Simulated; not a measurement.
# Heat capacity of W from its phonons

Tungsten (W) in the cubic space group Im3̄m, with a = 3.135 Å. The phonons behind the curve were computed with LDA from force constants that density-functional perturbation theory gave on 4 × 4 × 4 wavevectors (a plane-wave cutoff of 420 eV and 24 × 24 × 24 k-points), at the computed lattice constants.

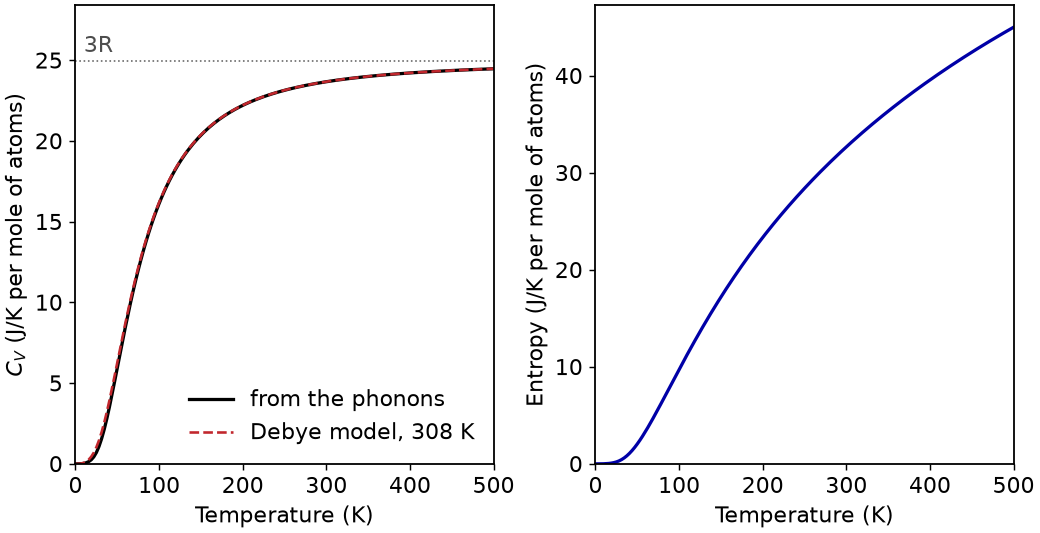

At 300 K the heat capacity is 23.7 J/K per mole of atoms, 95 % of the classical 3R = 24.9. Half of 3R is reached at 77 K and 90 % at 210 K. The highest phonon frequency is 226 cm⁻¹, which corresponds to 325 K: far below that temperature the stiffest modes are hardly excited. The dashed line is a Debye model with 308 K, taken from the second moment of the spectrum. It departs most near 34 K, where it is 0.4 J/K higher than the sum over the computed modes. The vibrational entropy at 300 K is 32.7 J/K per mole of atoms. The calculation is harmonic and at constant volume, so a measured heat capacity at constant pressure lies somewhat higher at high temperature.

Measured cost: 3.8 min on 4 threads of Arm Neoverse V2, shared host (DFPT phonons, LDA, W, 1 atom, k-mesh 24×24×24, cutoff 420 eV, q-mesh 4×4×4).
